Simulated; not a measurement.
**C2H4F2 (built from SMILES CC(F)F): a reaction path by the nudged elastic band**

What path joins these two structures, and how high does it climb? Both ends were relaxed at PBE0-D4 in triple zeta. A second band with other settings follows.

Computed with an electronic-structure code, Gaussian basis. Level: PBE0-D4/def2-SVP.

17 further runs of the same task are left out: 1 that didn't finish, 16 set aside as unsound or not needed.

## Step 1: The system as given

The first end: 8 atoms, charge 0, spin multiplicity 1.

Atoms are counted from 1 here; the program's logs count them from 0.

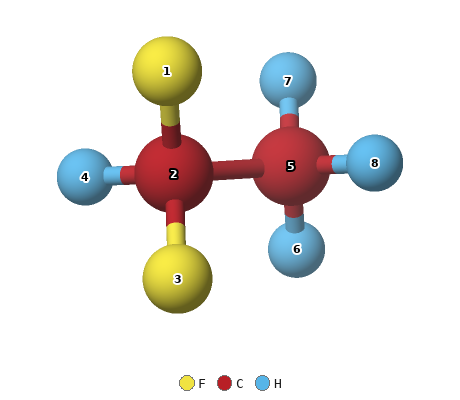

Start geometry, drawn with fluorine yellow, carbon red, hydrogen blue; atoms are numbered from 1 in the order of the file.

As a file:

```
F    -1.26119   -0.95158   -0.69693
C    -0.35026    0.05617   -0.61953
F     0.53398   -0.12775   -1.63723
H    -0.88126    0.99467   -0.81102
C     0.35881    0.01523    0.69845
H     1.09879    0.81500    0.74576
H    -0.35881    0.14555    1.50929
H     0.85994   -0.94730    0.81121
```

The second end:

```mol
C2H4F2
  3D, bonds by distance, orders not assigned

  8  6  0  0  0  0  0  0  0  0999 V2000
   -0.7127   -2.3086    0.1047 F   0  0
   -0.1240    0.7593   -0.5621 C   0  0
    0.5599    0.7887   -1.7010 F   0  0
   -1.1734    0.9942   -0.7059 H   0  0
    0.4459    0.4709    0.5953 C   0  0
    1.5056    0.2606    0.6666 H   0  0
   -0.1523    0.4860    1.4963 H   0  0
   -0.3490   -1.4510    0.1062 H   0  0
  1  8  8  0
  2  3  8  0
  2  4  8  0
  2  5  8  0
  5  6  8  0
  5  7  8  0
M  END
```

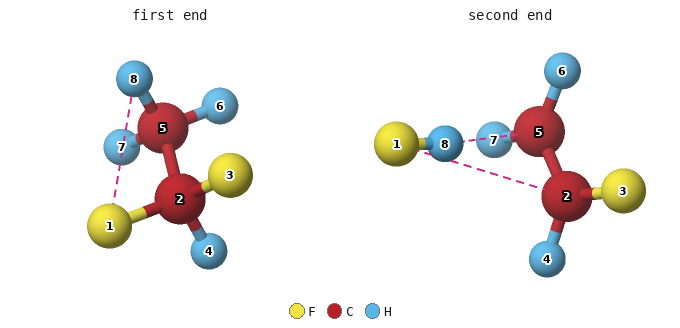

The two ends; dashed lines mark the contacts followed along the path.

## Step 2: The band at PBE0-D4/def2-SVP

Contents of neb/in.yaml:

```yaml
crystal:
  periodic: [false, false, false]
  atoms:
    - {symbol: F, position_ang: [-1.261191, -0.951579, -0.696926]}
    - {symbol: C, position_ang: [-0.350257, 0.056173, -0.619529]}
    - {symbol: F, position_ang: [0.533978, -0.127746, -1.637230]}
    - {symbol: H, position_ang: [-0.881260, 0.994673, -0.811018]}
    - {symbol: C, position_ang: [0.358815, 0.015229, 0.698450]}
    - {symbol: H, position_ang: [1.098790, 0.815004, 0.745758]}
    - {symbol: H, position_ang: [-0.358812, 0.145545, 1.509286]}
    - {symbol: H, position_ang: [0.859939, -0.947299, 0.811208]}
basis:
  gaussian: {orbitals: def2-SVP}
hamiltonian: {xc: pbe0, dispersion: d4}
neb:
  images: 5
  climbing: true
  max_iterations: 40
  initial_path: idpp
  final_atoms:
    - {symbol: F, position_ang: [-0.712750, -2.308646, 0.104667]}
    - {symbol: C, position_ang: [-0.123951, 0.759273, -0.562086]}
    - {symbol: F, position_ang: [0.559885, 0.788724, -1.700987]}
    - {symbol: H, position_ang: [-1.173416, 0.994237, -0.705925]}
    - {symbol: C, position_ang: [0.445941, 0.470864, 0.595289]}
    - {symbol: H, position_ang: [1.505638, 0.260563, 0.666576]}
    - {symbol: H, position_ang: [-0.152317, 0.485987, 1.496303]}
    - {symbol: H, position_ang: [-0.349030, -1.451002, 0.106162]}
```

Launch:

```sh
dft run in.yaml --threads 2 --pin off --events-out ev --progress --plain --max-ram 4352MiB
```

Log, cut to the lines that bear on the results:

```text
Functional definition: PBE0
  name "PBE0"
  cite "Adamo & Barone, J. Chem. Phys. 110, 6158 (1999) doi:10.1063/1.478522"
  cite "Perdew, Burke & Ernzerhof, Phys. Rev. Lett. 77, 3865 (1996) doi:10.1103/PhysRevLett.77.3865"
  parent pbe
[...]
828 factors; integrals over basis functions are off by at most 2.7e-4 eV
[...]
mean field -7559.66110284 eV, -277.8124214069 hartree, gradient 5.7e-5 eV, S^2 0.000000; 0 other end points of the search recorded, 0 dependent functions left out
[...]
reference -7559.66112068 eV, -277.8124220625 hartree; 17, 17 occupied and 59, 59 virtual orbitals, 828 factors
[... from here to the last solve, the lines of the solves are left out (129 solves) ...]
WARN: NEB end point (image 0): max|allowed force component| = 5.637e-1 eV/Å (the criterion of neb.relax_end_points is 1.000e-2). That is over neb.f_tol: it is no minimum, so the barrier can be far off. Relax it first
WARN: NEB end point (image 6): max|allowed force component| = 5.983e-1 eV/Å (the criterion of neb.relax_end_points is 1.000e-2). That is over neb.f_tol: it is no minimum, so the barrier can be far off. Relax it first
NEB iter   1: max|band force component| = 4.979e0 eV/Å  barrier→ = 5.1806 eV  barrier← = 3.8055 eV  Δτ_max = 0.2000 Å  (182 SCF iters)
[...]
NEB iter   5: max|band force component| = 5.914e0 eV/Å  barrier→ = 2.6107 eV  barrier← = 1.2356 eV  Δτ_max = 0.1137 Å  (155 SCF iters)
[...]
NEB iter   9: max|band force component| = 6.136e-1 eV/Å  barrier→ = 2.1827 eV  barrier← = 0.8075 eV  Δτ_max = 0.0299 Å  (134 SCF iters)
[...]
NEB iter  13: max|band force component| = 1.656e0 eV/Å  barrier→ = 3.0257 eV  barrier← = 1.6506 eV  CI = image 4  Δτ_max = 0.1993 Å  (140 SCF iters)
[...]
NEB iter  17: max|band force component| = 2.006e-1 eV/Å  barrier→ = 2.9921 eV  barrier← = 1.6170 eV  CI = image 4  Δτ_max = 0.0234 Å  (136 SCF iters)
NEB iter  18: max|band force component| = 6.348e-2 eV/Å  barrier→ = 2.9875 eV  barrier← = 1.6124 eV  CI = image 4  Δτ_max = 0.0046 Å  (129 SCF iters)
[...]
NEB iter  19: max|band force component| = 1.714e-2 eV/Å  barrier→ = 2.9874 eV  barrier← = 1.6123 eV  CI = image 4  Δτ_max = 0.0000 Å  (875 SCF iters)
Total energy: -7556.74902556 eV, -277.7054045408 hartree
Atom 0 at    -0.650927    -1.519224    -0.495759 Å, force     0.000916     0.000014    -0.000213 eV/Å
Atom 1 at    -0.166228     0.303016    -0.586861 Å, force    -0.010428     0.008398    -0.015152 eV/Å
Atom 2 at     0.657900     0.274201    -1.592355 Å, force     0.002540    -0.001033    -0.000632 eV/Å
Atom 3 at    -1.183001     0.596462    -0.865915 Å, force     0.002621    -0.000996     0.001666 eV/Å
Atom 4 at     0.324988     0.275302     0.724611 Å, force     0.000636     0.001353     0.014317 eV/Å
Atom 5 at     1.409282     0.337229     0.846308 Å, force     0.001599    -0.002588    -0.002152 eV/Å
Atom 6 at    -0.303682     0.719131     1.499450 Å, force    -0.000164     0.001332    -0.001362 eV/Å
Atom 7 at    -0.088330    -0.986118     0.470520 Å, force     0.002281    -0.006479     0.003527 eV/Å
Dipole moment:    -0.003230     0.530019     0.177653 e Å
```

Wall time 4 min (2 threads of Arm Neoverse N1, shared host).

The last band:

```tsv
image	path (Å)	energy (eV)	F1–H8 (Å)	F1–C2 (Å)	C5–H8 (Å)
0	0.00	0.000	2.60	1.36	1.09
1	0.55	0.043	2.45	1.35	1.10
2	1.10	0.135	2.30	1.36	1.10
3	1.65	0.895	1.71	1.45	1.11
4	2.21	2.987	1.24	1.89	1.35
5	2.98	1.424	0.94	2.61	2.00
6	3.76	1.375	0.93	3.19	2.14
```

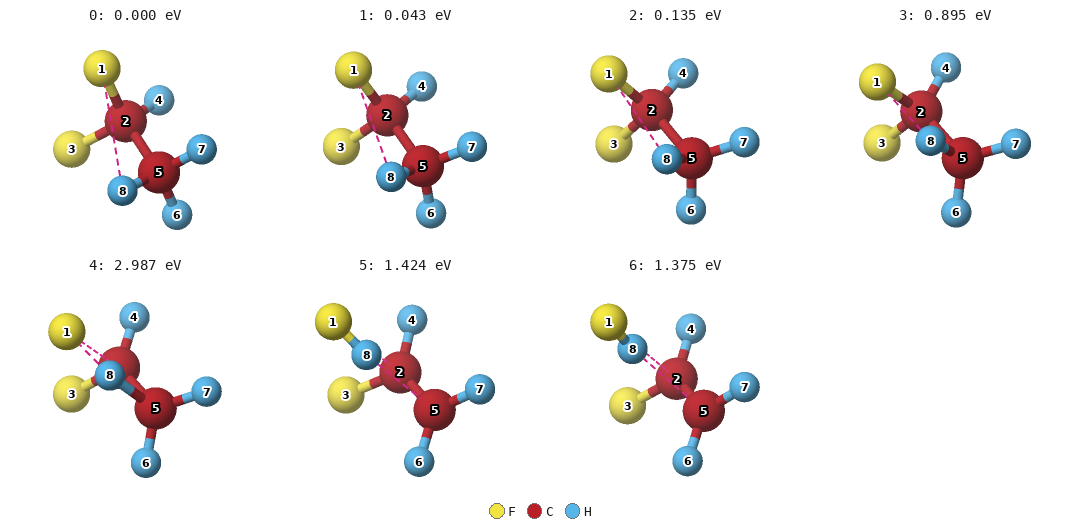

The images of the last band.

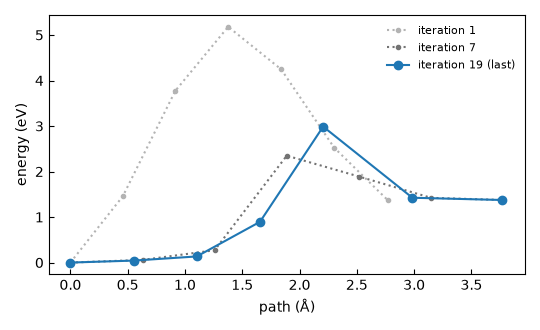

Energy along the path.

The highest image, 4:

```xyz
8

F    -0.65093   -1.51922   -0.49576
C    -0.16623    0.30302   -0.58686
F     0.65790    0.27420   -1.59235
H    -1.18300    0.59646   -0.86591
C     0.32499    0.27530    0.72461
H     1.40928    0.33723    0.84631
H    -0.30368    0.71913    1.49945
H    -0.08833   -0.98612    0.47052
```

## Step 3: The band at PBE0-D4/def2-SVP, other settings

Edit neb/in.yaml of step 2 so:

```diff
@@ -15,6 +15,6 @@
 neb:
-  images: 5
+  images: 7
   climbing: true
-  max_iterations: 40
-  initial_path: idpp
+  max_iterations: 60
+  initial_path: linear
   final_atoms:
```

Launch:

```sh
dft run in.yaml --threads 2 --pin off --events-out ev --progress --plain --max-ram 4352MiB
```

Log:

```text
[... 5 set-up lines as earlier in the session ...]
  parameter a = 0.25
  parameter kappa = 0.804
  parameter beta = 0.06672455060314922
  exchange = (1 - a)*pbe_x(kappa = kappa, mu = beta*pi^2/3) + a*exact_x
  correlation = pbe_c(beta = beta)
828 factors; integrals over basis functions are off by at most 2.7e-4 eV
mean field evaluation 1: about -7556.4183 eV, gradient 4.0e1 eV
mean field evaluation 2: about -7556.4334 eV, gradient 3.9e1 eV
mean field evaluation 4: about -7559.6278 eV, gradient 1.5e0 eV
mean field evaluation 8: about -7559.6611 eV, gradient 2.1e-2 eV
mean field -7559.66110284 eV, -277.8124214069 hartree, gradient 5.7e-5 eV, S^2 0.000000; 0 other end points of the search recorded, 0 dependent functions left out
the calculation of the forces begins
reference -7559.66112068 eV, -277.8124220625 hartree; 17, 17 occupied and 59, 59 virtual orbitals, 828 factors
[... from here to the last solve, the lines of the solves are left out (152 solves) ...]
WARN: NEB end point (image 0): max|allowed force component| = 5.637e-1 eV/Å (the criterion of neb.relax_end_points is 1.000e-2). That is over neb.f_tol: it is no minimum, so the barrier can be far off. Relax it first
WARN: NEB end point (image 8): max|allowed force component| = 5.983e-1 eV/Å (the criterion of neb.relax_end_points is 1.000e-2). That is over neb.f_tol: it is no minimum, so the barrier can be far off. Relax it first
NEB iter   1: max|band force component| = 8.223e0 eV/Å  barrier→ = 4.9104 eV  barrier← = 3.5352 eV  Δτ_max = 0.2000 Å  (229 SCF iters)
NEB iter   2: max|band force component| = 3.117e0 eV/Å  barrier→ = 3.3261 eV  barrier← = 1.9510 eV  Δτ_max = 0.2000 Å  (218 SCF iters)
NEB iter   3: max|band force component| = 7.369e0 eV/Å  barrier→ = 3.1002 eV  barrier← = 1.7250 eV  Δτ_max = 0.0983 Å  (218 SCF iters)
NEB iter   4: max|band force component| = 1.543e0 eV/Å  barrier→ = 2.9656 eV  barrier← = 1.5905 eV  Δτ_max = 0.1400 Å  (197 SCF iters)
NEB iter   5: max|band force component| = 1.795e0 eV/Å  barrier→ = 2.5547 eV  barrier← = 1.1795 eV  Δτ_max = 0.0643 Å  (204 SCF iters)
NEB iter   6: max|band force component| = 2.280e0 eV/Å  barrier→ = 2.4894 eV  barrier← = 1.1143 eV  CI = image 4  Δτ_max = 0.0712 Å  (198 SCF iters)
NEB iter   7: max|band force component| = 1.582e0 eV/Å  barrier→ = 2.7977 eV  barrier← = 1.4225 eV  CI = image 4  Δτ_max = 0.1439 Å  (197 SCF iters)
NEB iter   8: max|band force component| = 1.115e0 eV/Å  barrier→ = 2.9739 eV  barrier← = 1.5988 eV  CI = image 4  Δτ_max = 0.0758 Å  (203 SCF iters)
NEB iter   9: max|band force component| = 2.418e-1 eV/Å  barrier→ = 2.9914 eV  barrier← = 1.6162 eV  CI = image 4  Δτ_max = 0.0427 Å  (197 SCF iters)
NEB iter  10: max|band force component| = 1.286e-1 eV/Å  barrier→ = 2.9887 eV  barrier← = 1.6135 eV  CI = image 4  Δτ_max = 0.0548 Å  (197 SCF iters)
NEB iter  11: max|band force component| = 1.268e-1 eV/Å  barrier→ = 2.9880 eV  barrier← = 1.6129 eV  CI = image 4  Δτ_max = 0.1399 Å  (194 SCF iters)
NEB iter  12: max|band force component| = 2.885e-1 eV/Å  barrier→ = 2.9875 eV  barrier← = 1.6124 eV  CI = image 4  Δτ_max = 0.0709 Å  (167 SCF iters)
NEB iter  13: max|band force component| = 1.439e-1 eV/Å  barrier→ = 2.9875 eV  barrier← = 1.6123 eV  CI = image 4  Δτ_max = 0.0304 Å  (174 SCF iters)
NEB iter  14: max|band force component| = 7.394e-2 eV/Å  barrier→ = 2.9874 eV  barrier← = 1.6123 eV  CI = image 4  Δτ_max = 0.0284 Å  (170 SCF iters)
NEB iter  15: max|band force component| = 6.685e-2 eV/Å  barrier→ = 2.9874 eV  barrier← = 1.6123 eV  CI = image 4  Δτ_max = 0.0211 Å  (159 SCF iters)
826 factors; integrals over basis functions are off by at most 1.4e-3 eV
mean field -7558.30965296 eV, -277.7627565399 hartree, gradient 1.6e-6 eV, S^2 0.000000; 0 other end points of the search recorded, 0 dependent functions left out
the calculation of the forces begins
reference -7558.30967040 eV, -277.7627571808 hartree; 17, 17 occupied and 59, 59 virtual orbitals, 826 factors
NEB iter  16: max|band force component| = 1.436e-2 eV/Å  barrier→ = 2.9874 eV  barrier← = 1.6123 eV  CI = image 4  Δτ_max = 0.0000 Å  (1050 SCF iters)
Total energy: -7556.74903569 eV, -277.7054049131 hartree
Atom 0 at    -0.629755    -1.530355    -0.488106 Å, force    -0.000611    -0.001003    -0.000713 eV/Å
Atom 1 at    -0.177699     0.299940    -0.585362 Å, force     0.000223     0.001329    -0.000537 eV/Å
Atom 2 at     0.636460     0.284065    -1.599280 Å, force    -0.000249    -0.000007     0.000349 eV/Å
Atom 3 at    -1.202023     0.576142    -0.853885 Å, force     0.000131    -0.000075     0.000021 eV/Å
Atom 4 at     0.327571     0.281181     0.721274 Å, force    -0.000121    -0.000063    -0.000384 eV/Å
Atom 5 at     1.412103     0.360298     0.830729 Å, force     0.000115     0.000037     0.000111 eV/Å
Atom 6 at    -0.299636     0.716446     1.502128 Å, force     0.000049    -0.000267    -0.000257 eV/Å
Atom 7 at    -0.067018    -0.987716     0.472501 Å, force     0.000463     0.000049     0.001410 eV/Å
Dipole moment:    -0.010820     0.529719     0.176941 e Å
```

Run time: 4.8 min. Hardware: 2 threads of Arm Neoverse N1, shared host.

The last band:

```tsv
image	path (Å)	energy (eV)	F1–H8 (Å)	F1–C2 (Å)	C5–H8 (Å)
0	0.00	0.000	2.60	1.36	1.09
1	0.55	0.044	2.45	1.35	1.10
2	1.10	0.134	2.30	1.36	1.10
3	1.66	0.892	1.71	1.45	1.11
4	2.21	2.987	1.24	1.89	1.35
5	2.79	1.568	0.95	2.41	1.87
6	3.38	1.361	0.93	2.92	2.15
7	3.97	1.353	0.93	3.04	2.15
8	4.56	1.375	0.93	3.19	2.14
```

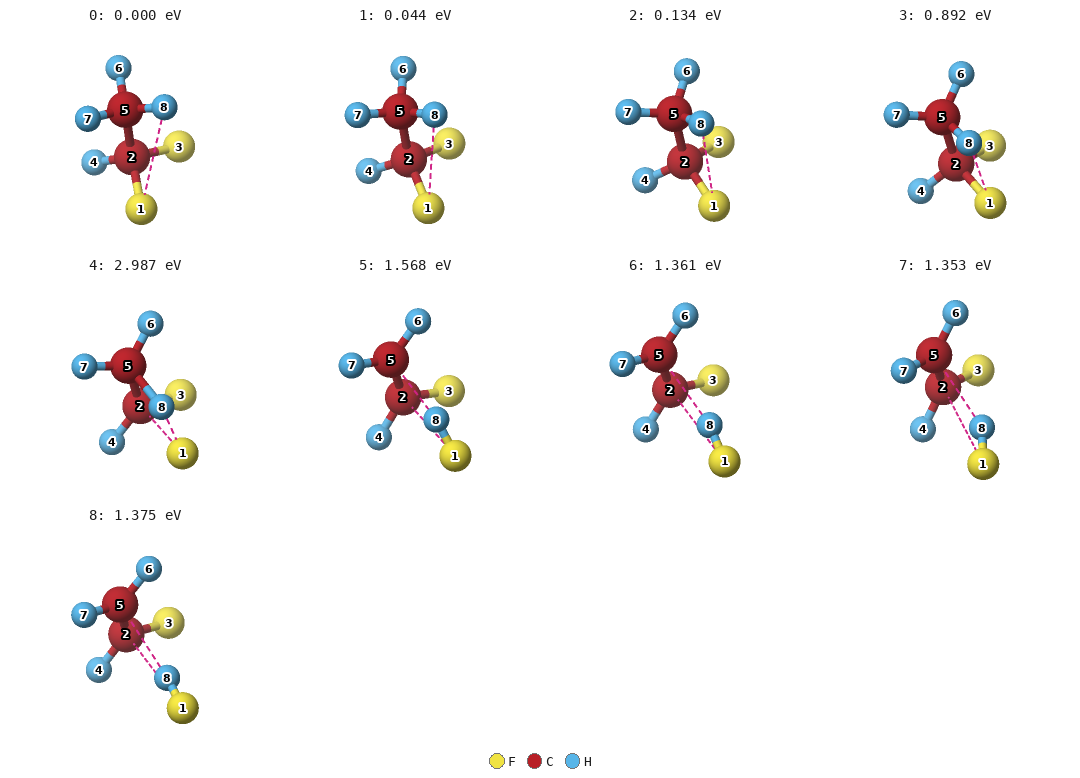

The images of the last band.

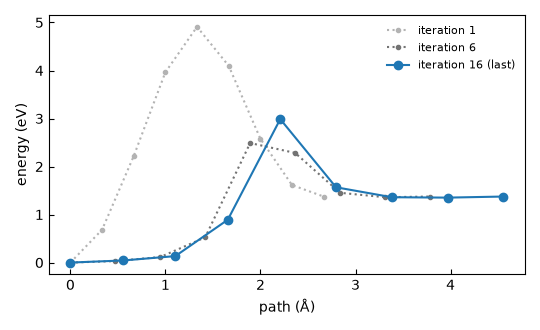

Energy along the path.

The highest image, 4:

```
F    -0.62975   -1.53035   -0.48811
C    -0.17770    0.29994   -0.58536
F     0.63646    0.28407   -1.59928
H    -1.20202    0.57614   -0.85389
C     0.32757    0.28118    0.72127
H     1.41210    0.36030    0.83073
H    -0.29964    0.71645    1.50213
H    -0.06702   -0.98772    0.47250
```

## Step 4: Outcome

| quantity | value |
| --- | --- |
| PBE0-D4/def2-SVP, 19 iterations | highest 2.987 eV (image 4), last end +1.375 eV |
| PBE0-D4/def2-SVP, 16 iterations | highest 2.987 eV (image 4), last end +1.375 eV |
| from earlier runs: barrier over the separately found saddle, CCSD(T)/def2-TZVPP | 3.030 eV |

In words: The highest image lies 2.987 eV above the first end, and it climbed, so it estimates the saddle. The ends are not quite minima at this level (largest force component 0.60 eV/Å), so the heights are unreliable: relaxing the first end would lower it and raise the barrier above it. The highest image is 0.043 eV below the CCSD(T) barrier in triple zeta, which comes from separate runs on the saddle. The second band's highest image lies at 2.987 eV, at the same level with other band settings.
